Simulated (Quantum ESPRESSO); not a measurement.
## MnSe: energy over the lowest, antiferro q=(0,1/2,1/2) +- against volume, fitted and tested on a withheld row

The database entry behind the starting cell differs from later determinations by our own check (about 0.4 % short), so it need not match the best structure at ambient conditions.

System: MnSe, 1 Mn and 1 Se in the cell, space group Fm-3m. From the study “MnSe: magnetism against volume”.

Method: PBE with U = 4 eV on Mn d; plane waves with GBRV 1.5 PBE potentials (Quantum ESPRESSO 7.5). Settings shared by all rows: cutoff 544.23 eV, fermi-dirac occupations, smearing width 0.05 eV.

Results; the value marked ? is withheld:

```
volume (factor)  energy over the lowest, antiferro q=(0,1/2,1/2) +- (meV an atom)
           0.92                                                             102.6
           0.96                                                              50.2
              1                                                              17.9
           1.04                                                                 ?
           1.08                                                               0.0
```

**Question.** Fit the rows given and predict the energy over the lowest, antiferro q=(0,1/2,1/2) +- at volume = 1.04 factor.

**Law.** Energy against volume follows the Birch–Murnaghan form, which is a polynomial in the Eulerian strain: second order (which fixes B′ at 4), a parabola in t = (V/1)^(−2/3) − 1. In symbols, E = c0 + c1 t + c2 t², with energy over the lowest, antiferro q=(0,1/2,1/2) +- in meV an atom.

**Fit.** Least squares on 4 rows gives c0 = 17.889, c1 = 882.266 and c2 = 10489.5.

```
volume (factor)          t  computed     fit  computed − fit
           0.92   0.057162     102.6  102.59            0.01
           0.96   0.027588      50.2   50.21           -0.01
              1          0      17.9   17.89            0.01
           1.08  -0.050013       0.0    0.00            0.00
```

The slope vanishes at t = -0.04205, so the minimum lies at V = 1 × (1 + t)^(−3/2) = 1.067. That is the minimum of this magnetic state alone.

**Prediction.** At volume = 1.04 factor, t = -0.025808, so the law predicts 2.11 meV an atom. The computed value is 2.3 meV an atom, 0.19 above the prediction. The row lies between fitted rows, so this is an interpolation.

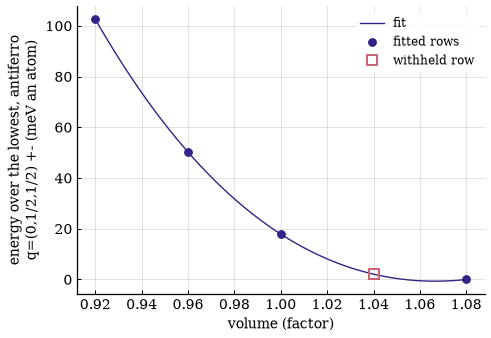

The rows, the fitted law and the withheld row.

Measured cost of this study's runs, whether or not they are used above (Quantum ESPRESSO's pw.x, SCF, MnSe, cutoff 544.2 eV), all on 2 MPI ranks of Intel Xeon 6975P-C (Granite Rapids), shared host:

| level | atoms | k-mesh | runs | wall time |
| --- | --- | --- | --- | --- |
| PBE+U, spin-polarised | 2 | 8×8×8 | 5 | 9.1 to 11 s each |
| PBE+U, spin-polarised | 4 | 8×4×8 | 5 | 59 to 70 s each |
| PBE+U | 2 | 8×8×8 | 5 | 6.1 to 7.8 s each |

[Logs and program files are shortened in this print: banners, set-up blocks, solver, clock and traceback lines can be left out without a mark of their own.]

[Logs are printed without paths, hosts, clocks, repeated set-up lines and the standing remarks that a program may print on its own settings, such as how far it seeks lower states.]

[Hosts, paths, dates, database ids (printed as entryN), source tags and the programs' standing remarks are cut or masked in the printed files.]

[Where a cell is said to come from a database of computed structures, the database is the Materials Project.]
